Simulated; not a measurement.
# Where the states of 1T-NbTe₂ monolayer lie

1T-NbTe₂ monolayer, a = 3.720 Å in the plane. A PBEsol calculation by the program (a plane-wave cutoff of 420 eV and 12 × 12 × 1 k-points). The curves are smoothed (Gaussian, σ = 0.14 eV). Zero is the Fermi level. Much of the empty weight without a curve is what the projection leaves unassigned; the run counts them as Nb 5p, though other empty shells have a part in them.

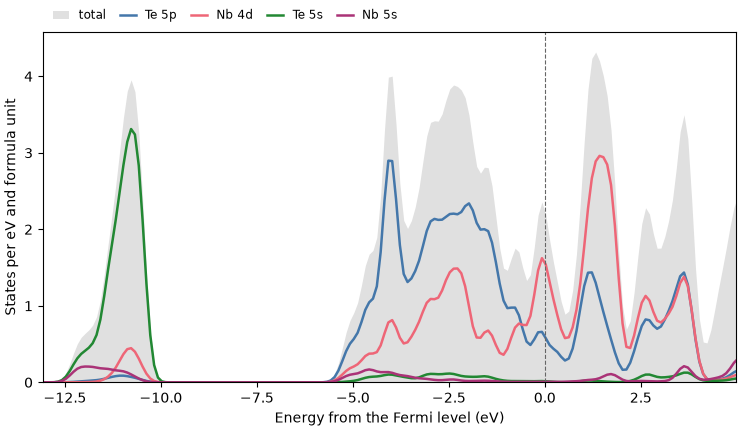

At the Fermi level the density of states is 2.5 states per eV and formula unit, mainly Nb 4d (69 %) with Te 5p (27 %). The Fermi level lies at a peak of the curve, which within 1.5 eV falls to 1.3 below and 0.89 above. The highest peak of filled states in the plot, at about −4.0 eV, is mainly Te 5p (71 %) with Nb 4d (20 %). From the Fermi level filled states run without a break down to −5.5 eV; the lowest 1 eV of this range is mostly Te 5p (62 %) with Nb 4d (23 %) and Nb 5s (11 %).

Spin–orbit coupling is left out; with Te it would split and shift some states. The real material distorts into a charge-density wave below some temperature, which this small cell can't hold.

Cost of the run (SCF, states at listed k-points, fields at the nuclei and DOS, PBEsol, NbTe2, 3 atoms, k-mesh 12×12×1, cutoff 420 eV): 10 s of wall time on 2 threads of Arm Neoverse V2, shared host.
